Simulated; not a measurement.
# The substitutional impurity Ge_Mg in MgF2 (P4_2/mnm) at charge −1, part 2 of 2

Aim: the structure, spin and electronic states of Ge_Mg in MgF2 (P4_2/mnm) with charge −1. The model is a cell of 72 host atoms with 1 Mg taken out and 1 Ge put in.

Plane-wave PAW DFT, PBEsol; relaxation and single points of a defect supercell at fixed charge in a uniform background.

So far: Set-up; Geometry, PBEsol.

## 3. Levels and charges at this geometry

Level of this step: plane-wave PAW DFT, PBEsol; single point of a charged defect supercell on the structure relaxed with PBEsol; PAW set soft_1.

Defect states can disperse in a cell of this size, so the energy is taken again at a 2×2×2 shifted mesh, on the relaxed structure. This run also reports how far each state near the gap is spread, and the spin density at the nuclei.

The sampling is now a 2×2×2 shifted mesh.

qm1_M1.point/input.yaml

```yaml
crystal:
  checkpoint: "../qm1_M1.relax.run"
  host: checkpoint
total_charge: -1
basis:
  ecutwfc: 420
  xc_grid: 2
hamiltonian:
  xc: pbesol
  pseudopotentials: { kind: paw, paw: { folder: soft_1 }, xc_functional: pbe }
kpoints:
  mp_grid: { grid: [2, 2, 2], shift: [0.5, 0.5, 0.5] }
magnetization:
  spin_polarized: true
  initial_magnetization: 1
  spin_locking: { lock_magnetization: hard }
scf:
  occupations: { method: fermi_dirac, width: 0.01 }
  max_iter: 60
output:
  forces: true
  eigenvalues: true
  charged_corrections:
    epsilon: [2.03, 2.03, 2.06]
    static_epsilon: [5.73, 5.73, 4.84]
    defect_position: [0.5, 0.5, 0.666667]
  eigenstates: { localisation: true }
  populations: true
  efg: {}
checkpoint:
  read: "../qm1_M1.relax.run"
  write: "../qm1_M1.point.run"
  compress: false
  write_wavefunctions: false
  write_every: 100000
```

On the command line:

```console
> dft run input.yaml --threads 4 --pin off --max-ram 15073MiB --backend cpu --events-out ev --progress --plain --runs-dir out
```

Numbers of over 12 decimals in the logs are rounded to 6 here.

The program printed:

```text
[...]
crystal.checkpoint: the structure is that of <dir>, a `relax` run, at its step 12: its result, under pbesol at a charge of -1 e; 72 atoms read, 0 with a starting moment; crystal.structure_sha256 for this input is
[...]
Crystal: 72 atoms, lattice volume = 791.292 Å³
Basis set: ecut = 420 eV, 15483 PW (Γ), exchange–correlation on 128×128×128 points (8 copies of the dense FFT grid, shifted against one another)
Bands: 363, of which v1, the nominal top of the filled ones, is band 291 counted from 1 (290 counted from 0)
Symmetry: 1 space group operations
[...]
k-points: 4 of 8 (time reversal used)
[...]
Starting moments: Σ|m| = 1 μB on 72 of 72 sites; this step starts from the density that it was given
[...]
SCF iter   6: F=-86757.608918 eV  HF=-86757.608918 eV  |F-HF|=3.99e-9  |Δ(HF+E_count)|=   1.26e-8  Δρ=6.07e-7 (↑6.07e-7 ↓5.59e-7)  dr2=6.43e-9  dr2_m=1.33e-10  M=1.000 μB ∫|m|=1.033 μB  ethr=4.57e-12  ⟨swp⟩=3.4  Hψ=7473  notcnv=0
SCF 1 converged in 6 iterations: F = -86757.608918 eV  dr2 = 6.43e-9
[...]
SCF converged after 6 iterations
Stability checked in part: among states of this total moment the steps that led to this state did not find it unstable. No probe was made; neither looks for a lower state of another moment (fixed_total_moment; see scf.lower_state_search)
Magnetization: 1.0000 μB (291.0000 up, 290.0000 down)
Absolute magnetization: 1.0396 μB (∫|ρ↑−ρ↓|, with the PAW one-centre terms)
[...]
Per-site moments (μB) at R_I (Å): [(9.348927863021317e-5, 0.807344), (5.531939421896829e-5, 0.813395), (0.000428622, 0.807344), [... 69 left out ...]
Free energy (F): -86757.608918 eV
[...]
Internal energy: -86757.608918 eV  (E = F + TS)
E sigma→0 (E₀):  -86757.608918 eV
Fermi energy:    9.220662 (↑ 9.306115, ↓ 7.176186) eV
[...]
--- Forces (eV/Å), atoms counted from 1 ---
  atom   1  Mg    -0.00659026    -0.00244321     0.00018016
  atom   2  Mg    -0.00065529    -0.00121853    -0.00218614
  [... 12 atoms left out ...]
  atom  15  F      0.00398481    -0.00280420    -0.00530046
  [... 12 atoms left out ...]
  atom  28  F      0.00464760    -0.00283406    -0.00665117
  [... 4 atoms left out ...]
  atom  33  F      0.00209274     0.00359361     0.00276108
  atom  34  F      0.00397837    -0.00825873    -0.00624177
  [... 13 atoms left out ...]
  atom  48  F     -0.00294903     0.00667611     0.00544927
  [... 5 atoms left out ...]
  atom  54  F     -0.00581264     0.00519313     0.00677066
  [... 1 atom left out ...]
  atom  56  Mg     0.00484400     0.00074615     0.00067611
  [... 5 atoms left out ...]
  atom  62  Mg    -0.00662899     0.00066958    -0.00167898
  [... 5 atoms left out ...]
  atom  68  Ge    -0.00026717    -0.00044342     0.00162677
  [... 2 atoms left out ...]
  atom  71  F     -0.00234611     0.00260195     0.00529854
  [... 1 atom left out ...]
  max |Σ_I F_I| component: 3.23e-6 eV/Å
--- PAW observables at the nuclei: V_zz in 10²¹ V/m², potentials from the cell's mean, atoms counted from 1 ---
  [... 28 lines on atoms farther from the defect left out ...]
  atom  15  F  V_zz =    -5.237367   η = 0.0796   by run symmetry: allowed
            electrostatic potential = -735.858404 V   contact ρ = 3115.850149 e/Å³   contact ρ_s (e/Å³): all electrons +0.007833, valence +0.031601
  [... 24 lines on atoms farther from the defect left out ...]
  atom  28  F  V_zz =    -4.548058   η = 0.8795   by run symmetry: allowed
[...]
atom  33  F  V_zz =    -5.077943   η = 0.3144   by run symmetry: allowed
[...]
atom  34  F  V_zz =    +5.703513   η = 0.2906   by run symmetry: allowed
[...]
atom  48  F  V_zz =    +5.695956   η = 0.2944   by run symmetry: allowed
[...]
atom  54  F  V_zz =    -4.541779   η = 0.8789   by run symmetry: allowed
[...]
atom  56  Mg V_zz =    -1.468294   η = 0.5250   by run symmetry: allowed
[...]
atom  62  Mg V_zz =    -1.467583   η = 0.5267   by run symmetry: allowed
[...]
atom  68  Ge V_zz =   -39.944741   η = 0.0407   by run symmetry: allowed
[...]
atom  71  F  V_zz =    -5.236689   η = 0.0798   by run symmetry: allowed
[...]
F Makov-Payne    = n/a  (the rows are of the electrons' constant alone; dft place-levels tells what screens the charge)
[...]
--- Band table (eV; the first three rows and the last of 8) ---
[...]
[... further k-points left out ...]
--- Löwdin populations: 72 sites ---
  site symbol       q [e]    m [muB]
     0     Mg      8.3471     0.0006
     1     Mg      8.3465     0.0003
  [... 12 atoms left out ...]
    14      F      7.6736     0.0076
  [... 12 atoms left out ...]
    27      F      7.6818     0.0051
  [... 4 atoms left out ...]
    32      F      7.7749     0.0033
    33      F      7.7527     0.0340
  [... 13 atoms left out ...]
    47      F      7.7526     0.0340
  [... 5 atoms left out ...]
    53      F      7.6820     0.0051
  [... 1 atom left out ...]
    55     Mg      8.3488     0.0024
  [... 5 atoms left out ...]
    61     Mg      8.3488     0.0024
  [... 5 atoms left out ...]
    67     Ge     13.6414     0.8256
  [... 2 atoms left out ...]
    70      F      7.6737     0.0075
  [... 1 atom left out ...]
  spilling = 0.004263 (of n_electrons = 581.000000)
```

It took 3.5 min on 4 threads of Arm Neoverse V1, shared host; peak memory 5.4 GiB; 13 min of CPU time.

Reading the cycles: dr2 is the Hartree energy of the density residual (eV), the measure of convergence; HF is the Harris–Foulkes estimate of the energy, which meets the free energy F at convergence.

Under PBEsol at a 2×2×2 shifted mesh the largest force component on this structure is 0.01 eV/Å.

States next to the filling edge at the first k-point, on the run's own zero (eigenstates.tsv). The participation number counts the atoms that a state is spread over, of 72; bands count from 0.

```
spin  band  energy (eV)  occupation  participation  largest share on  share
down   284        2.119        1.00           29.5               F54   0.08
down   285        2.405        1.00            5.4               F48   0.30
down   286        2.438        1.00            5.2               F34   0.31
down   287        2.554        1.00            4.3               F48   0.35
down   288        2.579        1.00            5.2               F34   0.31
down   289        4.704        1.00            4.8              Ge68   0.40
down   290        9.713        0.00            8.6              Ge68   0.32
down   291        9.975        0.00           19.6              Ge68   0.20
down   292       10.472        0.00            9.2              Ge68   0.29
down   293       10.983        0.00           12.6              Ge68   0.24
down   294       11.329        0.00           49.4               F11   0.04
  up   285        2.309        1.00            6.8               F34   0.25
  up   286        2.359        1.00            6.7               F48   0.26
  up   287        2.507        1.00            4.5               F48   0.35
  up   288        2.528        1.00            5.3               F34   0.32
  up   289        4.367        1.00            5.5              Ge68   0.35
  up   290        8.792        1.00            3.3              Ge68   0.52
  up   291        9.842        0.00           48.9              Ge68   0.09
  up   292       10.243        0.00            7.6              Ge68   0.32
  up   293       10.752        0.00            9.1              Ge68   0.29
  up   294       11.255        0.00           54.9              Ge68   0.06
  up   295       11.317        0.00           51.6               F11   0.04
```

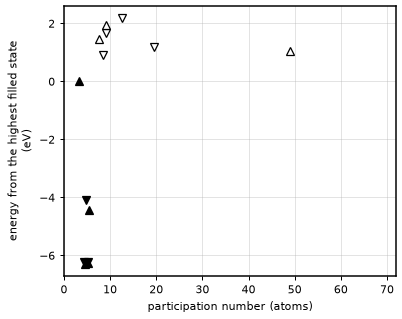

States next to the filling edge at the first k-point: energy against spread. Filled marks are occupied, open marks empty; triangles up and down are the spins.

Under PBEsol at the first k-point of a 2×2×2 shifted mesh, the highest filled state is spin up, spread over 3 of 72 atoms, and the lowest empty one, 0.92 eV above it, is spin down, spread over 9 of 72 atoms.

Löwdin populations of the atoms near the centre, and their excess over far atoms of the same element, which can also hold differences between inequivalent host sites (the log counts sites from 0):

```
atom  distance from the centre (Å)  electrons  excess
Ge68                          0.00     13.641       -
 F15                          2.17      7.674  -0.104
 F71                          2.17      7.674  -0.104
 F28                          2.24      7.682  -0.096
 F54                          2.25      7.682  -0.096
 F34                          2.60      7.753  -0.025
 F48                          2.61      7.753  -0.025
Mg62                          3.11      8.349   0.001
```

The largest moments in the atoms' spheres: Ge68 0.19, F48 0.04, F34 0.04, F15 0.01, F71 0.01, F28 0.01 μB.

Contact couplings A = (2/3) μ0 ge μB gN μN ρs / (2S h), for each element's most abundant magnetic isotope:

```
atom  isotope  distance from the centre (Å)  contact spin density (e/Å³)  A (MHz)
 F34      19F                          2.60                         1.05    655.0
 F48      19F                          2.61                         1.05    655.0
 F53      19F                          3.55                        0.194    120.8
 F33      19F                          3.54                        0.193    120.0
 F35      19F                          3.58                        0.106     66.0
 F51      19F                          3.58                        0.106     66.0
Ge68     73Ge                          0.00                        -1.99     46.1
 F45      19F                          4.93                       0.0487     30.3
 F23      19F                          4.93                       0.0485     30.3
 F47      19F                          4.77                       0.0468     29.1
```

From the caveats of place-levels on the PBEsol run of this state at a 2×2×2 shifted mesh, each cut to its opening words:

- charge −1 (1 μB): its alignment with the host at atomic sites is doubtful: the mean over the far sites moves by +0.0682 eV from their farther parts to their nearer, more than [...]
- charge −1 (1 μB): its displacements don't fall off away from the defect: farther atoms stand 0.016 Å off the host's places

## 4. Results

```
charge                                                                 : −1
total moment                                                           : 1.00 μB, locked in the input
energy gained in the first finished relaxation of this state as set up : 2.77 eV, from the randomly displaced start
largest displacement from the ideal sites                              : 0.66 Å
neighbours of Ge68                                                     : F 2.17, F 2.17, F 2.24, F 2.24, F 2.60, F 2.61 Å
move of Ge68 off its site                                              : 0.00 Å
highest filled state at the first k-point                              : spin up, spread over 3 of 72 atoms
lowest empty state at the first k-point                                : 0.92 eV above it, spin down, spread over 9 of 72 atoms
largest contact hyperfine coupling                                     : 655 MHz (19F, F34)
```

**Reading.** At charge −1 the cell relaxes by 2.77 eV from its start (a figure that depends in part on that start) in its first finished relaxation; after the last one (PBEsol) atoms stand up to 0.66 Å from the ideal sites; at the first k-point the highest filled state is spread over 3 of 72 atoms and the lowest empty one lies 0.92 eV above it. place-levels (PBEsol) holds charge −1 at 1 μB, and puts (0/−1) at 7.40 eV above the valence top, with a gap of 6.89 eV. The energy fell by 2.767 eV from the randomly displaced start; against the sites as typed, F48 ends farthest off, by 0.66 Å, once the mean shift is taken out. Against a neutral run at the same places, place-levels reads the difference in charge as narrow (1.10 Å where it is widest against the cell, wide from 1.59 Å); the carrier so read can be that of either run. Keep in mind: PBEsol makes the gap too small and tends to spread out bound carriers.

[Logs are printed without paths, hosts, clocks, repeated set-up lines and the standing remarks that a program may print on its own settings, such as how far it seeks lower states.]

[Hosts, paths, dates, database ids (printed as entryN), source tags and the programs' standing remarks are cut or masked in the printed files.]

[A defect's name tells the site on which it was built; relaxed atoms can leave that site.]

[For some hosts the program warned that the k-mesh of the response run may be too coarse for force constants and the static dielectric constant; such warnings are not shown here.]
